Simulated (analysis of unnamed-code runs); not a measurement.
# A hopping polaron: hole on Cl in Na₃CrCl₆

In Na₃CrCl₆ (P3̄1c) one electron was removed, and the hole traps itself on a Cl atom with the lattice distorted round it. The picture follows the energy (PBEsol+U, 80 atoms) while all atoms move in a straight line from the structure with the hole on one atom to that with it on another, 4.1 Å away, keeping the lowest state found at each point.

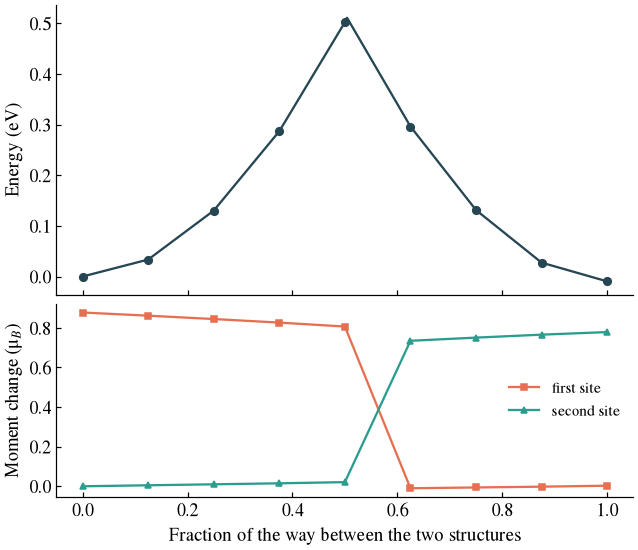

The energy rises to about 0.51 eV, where the state with the hole on the first atom crosses that with it on the second, 0.50 of the way along, and both ends are alike. At the start the hole sits on the first Cl atom, whose moment differs from that in the host by 0.88 μB; at the end it sits on the second. The straight line between the structures isn't the lowest path, and only a few of its points were run, so this is a rough figure for the barrier. Both the trapping and the barrier depend on the U that was chosen. A hole shared by two neighbouring anions wasn't compared. Whether Na₃CrCl₆ takes this structure at room conditions isn't tested here.

Values given without a source come from calculations.

Wall times in the study that this comes from, which may hold more runs than are used here (PBEsol+U, spin-polarised, Na3CrCl6, 80 atoms, k-mesh 1×1×1, cutoff 420 eV), all on 8 threads of Arm Neoverse V2, shared host:

| run | charge | runs | wall time |
| --- | --- | --- | --- |
| relaxation of atoms | 0 | 1 | 94 s |
| relaxation of atoms | +1 | 2 | 5.1 to 6.4 min each |
| SCF, from a saved state | +1 | 10 | 61 to 89 s each |
| SCF | +1 | 1 | 83 s |

Each time is that of one step. Some steps read the files of earlier runs, which need not all be listed here.
